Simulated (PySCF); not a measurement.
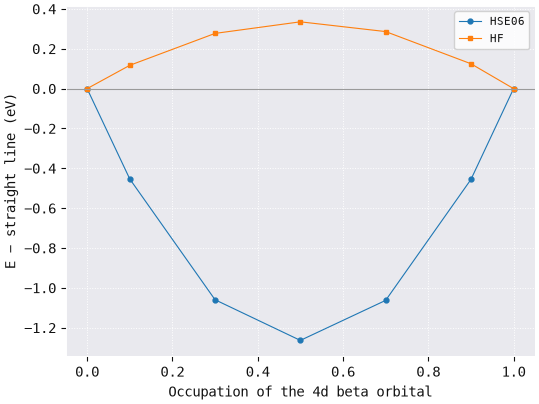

One 4d beta orbital of Ag⁺ ([Kr] 4d¹⁰) is emptied in steps. The plot gives the energy less the straight line between the integer ends. PySCF, jorge-DZP-DKH, spin-free X2C-1e, unrestricted single determinants, no spin-orbit coupling.

Question: Describe the curvature of each method.

Answer: HSE06: convex (delocalisation error), largest departure −1.3 eV, removal energy 19.81 eV; HF: concave (localisation error), largest departure 0.34 eV, removal energy 18.00 eV. The measured removal energy is 21.48 eV. The exact energy is a straight line between whole electron numbers.

Cost: of two timed runs behind this, the shorter needed 0.58 s of wall time and the longer 12 s, on one thread of Arm Neoverse V2. The hosts were shared with other jobs, which can slow a run.
